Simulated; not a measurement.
# B_i (void) in Al2O3 (R-3c): charge-transition levels and formation energies, part 2 of 2

Wanted: the transition levels of a interstitial in Al2O3 (R-3c), from a cell of 80 host atoms with 1 B put in.

Place-levels on PBEsol runs: charge-transition levels and formation energies with image-charge correction and potential alignment at the atomic sites; PAW set soft_1.

So far: The structure; The runs of each charge state; Levels against the band edges, PBEsol.

### 3. Levels against the band edges, PBEsol (continued)

Levels between the charges placed, in eV above the valence top:

```tsv
	gap (eV)	(+2/+1)	(+1/0)	(0/−1)
PBEsol	6.04	3.40	5.72	4.26
```

Corrections by state:

```tsv
charge	moment (μB)	image terms and alignment (eV)	band filling (eV)	ε used	over the lowest of its charge, as the program ranks them, band filling apart (eV)
+2	1.0	1.091	-	principal values (9.66, 9.66, 11.75)	0.000
+1	0.0	0.327	-	principal values (9.66, 9.66, 11.75)	0.000
0	1.0	0.000	-	-	0.000
−1	0.0	0.055	-	principal values (9.66, 9.66, 11.75)	0.000
```

The charged structures listed were also run neutral, and place-levels reads from each pair, by the potential or the spins, how wide the charge is by which they differ; that can be the carrier of either run.

```tsv
charge	rms radius (Å)	spread where it is widest against the cell (Å)	wide from (Å)	reading
+2	3.3	1.99	1.36	wide
+1	4.7	2.80	1.36	wide
−1	1.6	1.01	1.36	narrow
```

The neutral runs of these pairs need not share the spin of the lowest neutral state, and very wide values only mean spread over the cell.

From the program's caveats on the states, each cut to its opening words:

- charge +2 (1 μB): it parts from the run at its places by a charge that spreads by about 2 Å along one vector (1.4 Å or more is wide), by its potential at epsilon [3.29, 3.29, [...]
- charge +2 (1 μB): its displacements don't fall off away from the defect: farther atoms stand 0.03 Å off the host's places
- charge +1: it parts from the run at its places by a charge that spreads by about 2.8 Å along one vector (1.4 Å or more is wide), by its potential at epsilon [3.29, 3.29, [...]
- charge +1: its displacements don't fall off away from the defect: farther atoms stand 0.037 Å off the host's places
- charge 0 (1 μB): its displacements don't fall off away from the defect: farther atoms stand 0.032 Å off the host's places
- charge −1: its alignment with the host at atomic sites is doubtful: the mean over the far sites moves by -0.0674 eV from their farther parts to their nearer, more than [...]
- charge −1: the far atoms show a dipole or second moment of the defect's charge, for which the correction takes or leaves out 0.056 eV: further moments aren't read, and [...]
- charge −1: its displacements don't fall off away from the defect: farther atoms stand 0.039 Å off the host's places

The host's formation energy from the elements is -3.093 eV per atom; it sets how far the chemical potentials can move.

Limit set by the element alone; other compounds of these elements are not counted. Chemical potentials from the elements' reference states: Al 0.00 eV, O -5.15 eV, B 0.00 eV. Formation energies (Al-rich), with the Fermi level at the valence top and at the conduction bottom (gap 6.04 eV):

```tsv
charge	at valence top (eV)	at conduction bottom (eV)	correction included (eV)
+2	-0.27	11.81	1.09
+1	3.13	9.17	0.33
0	8.86	8.86	0.00
−1	13.12	7.08	0.05
```

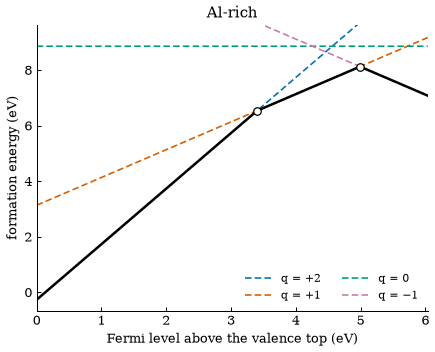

Formation energy against Fermi level; the thick line follows the lowest charge state and circles mark the transition levels.

Limit set by the element alone; other compounds of these elements are not counted. Chemical potentials from the elements' reference states: O 0.00 eV, Al -7.73 eV, B 0.00 eV. Formation energies (O-rich), with the Fermi level at the valence top and at the conduction bottom (gap 6.04 eV):

```tsv
charge	at valence top (eV)	at conduction bottom (eV)	correction included (eV)
+2	-0.27	11.81	1.09
+1	3.13	9.17	0.33
0	8.86	8.86	0.00
−1	13.12	7.08	0.05
```

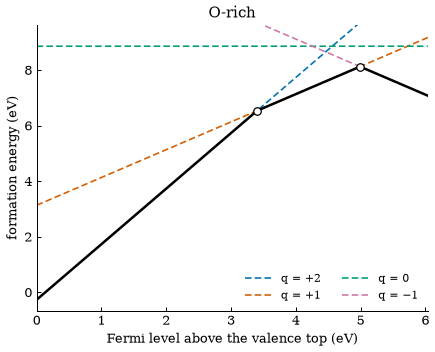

Formation energy against Fermi level; the thick line follows the lowest charge state and circles mark the transition levels.

The charge transition levels (eV, zero at the valence-band top of the host):

```tsv
	conduction bottom	valence top
B_i (void)	6.04	0.00
```

```tsv
	level	energy (eV)
B_i (void)	(+2/+1)	3.40
B_i (void)	(+1/−1)	4.99
```

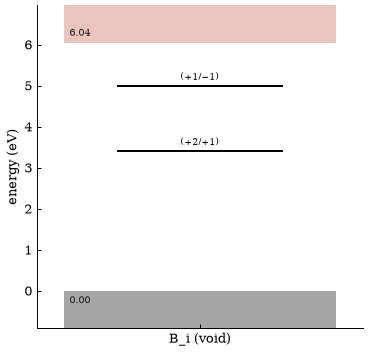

Charge transition levels. Shaded: valence and conduction bands.

### 4. The same at the relaxations' own k-points

The relaxations' own energies give the levels at their sampling, for comparison.

Input file levels.relax_mesh.yaml:

```yaml
host:
  run: host.relax.run
states: [qm1.relax.run, q0_M1.relax.run, qp1.relax.run, qp2_M1.relax.run]
chemical_potentials:
  B:
    energy: -152.669504
    dataset: <sha256 of the dataset>
```

Command:

```console
> dft place-levels levels.relax_mesh.yaml -- --threads 4 --pin off --max-ram 7536MiB
```

Log:

```text
(+2/+1) 3.358 eV above the valence edge, 2.678 eV under the conduction edge
[...]
formation energy of charge +2: -0.292 eV with the Fermi level at the valence edge
formation energy of charge +1: +3.066 eV with the Fermi level at the valence edge
formation energy of charge 0: +8.766 eV with the Fermi level at the valence edge
formation energy of charge -1: +13.041 eV with the Fermi level at the valence edge
  edges by pbesol, gap 6.036 eV; the host is sampled to repeats of 9.55 Å
[... the lines on each state left out ...]
```

Elapsed: 0.15 s, on 4 threads of Arm Neoverse V1, shared host.

Levels between neighbouring charges, in eV above the valence top:

```tsv
	gap (eV)	(+2/+1)	(+1/0)	(0/−1)
one point at (¼, ¼, ¼)	6.04	3.36	5.70	4.28
a 2×2×2 shifted mesh	6.04	3.40	5.72	4.26
```

Going from one point at (¼, ¼, ¼) to a 2×2×2 shifted mesh moves the levels that carry no band-filling term by up to 0.04 eV and formation energies against the elements by up to 0.09 eV.

### 5. What came out

| Quantity | Value |
| --- | --- |
| gap of the host | 6.04 eV (PBEsol) |
| level (plus 2/plus 1) | 3.40 eV above the valence top |
| level (plus 1/0) | 5.72 eV above the valence top, not a change between lowest states |
| level (0/minus 1) | 4.26 eV above the valence top, not a change between lowest states |
| level (plus 1/minus 1) | 4.99 eV above the valence top |
| lowest of the charges placed, just above the valence top (0.02 eV) | +2 |
| lowest of the charges placed, just below the conduction bottom (0.02 eV) | −1 |
| lowest formation energy at mid-gap of the charges run, Al-rich | 5.77 eV |
| lowest formation energy at mid-gap of the charges run, O-rich | 5.77 eV |

**Reading.** Of the charges placed (−1, 0, +1 and +2), the lowest changes at 3.40 eV (+2/+1) and 4.99 eV (+1/−1) above the valence top, in a gap of 6.04 eV. (+1/−1) passes over charge 0, which lies 0.73 eV above the two there; a lower structure or spin state of it, if missed, would change that. Charges above +2 and below −1 were not placed, so these runs say nothing of levels that involve them. States placed: +2 at 1 μB; +1 at 0 μB; 0 at 1 μB; −1 at 0 μB. Other spin states or structures, where not listed, weren't placed. At charge −1 the atom put in ends up to 1.5 Å from its starting place, so the name tells the start alone and the levels can join different sites. B is taken at its element; compounds, which aren't counted here, bound the chemical potentials and would shift these formation energies. Going from one point at (¼, ¼, ¼) to a 2×2×2 shifted mesh moves the levels that carry no band-filling term by up to 0.04 eV and formation energies against the elements by up to 0.09 eV. The program doubts the alignment of potentials for at least one state, a sign that the cell is small. What this leaves open: PBEsol makes the gap too small and tends to spread out bound carriers; where a gas molecule sets a chemical potential or the host's formation energy, its binding is uncorrected.

Computed beside measured:

```
                                                                                                 quantity  measured           PBEsol
band gap (least gap of the host; the measured gap is an optical one, which needn't be the least gap) (eV)       8.7  6.04 (-2.66 eV)
```

Measured values from pmc:5906618 (2018).

Verdict: The band gap is off by -2.66 eV: a clear miss. Local and semilocal functionals usually give gaps below the measured ones. An optical gap can lie under the band gap by the exciton's binding. Zero-point and thermal motion shift the measured gap.

[Logs are printed without paths, hosts, clocks, repeated set-up lines and the standing remarks that a program may print on its own settings, such as how far it seeks lower states.]

[Hosts, paths, dates, database ids (printed as entryN), source tags and the programs' standing remarks are cut or masked in the printed files.]

[Where a table of states has a column of steps, it counts the stored structures, which are thinned; the runs took as many ionic steps or more.]

[A defect's name tells the site on which it was built; relaxed atoms can leave that site.]

[For some hosts the program warned that the k-mesh of the response run may be too coarse for force constants and the static dielectric constant; such warnings are not shown here.]
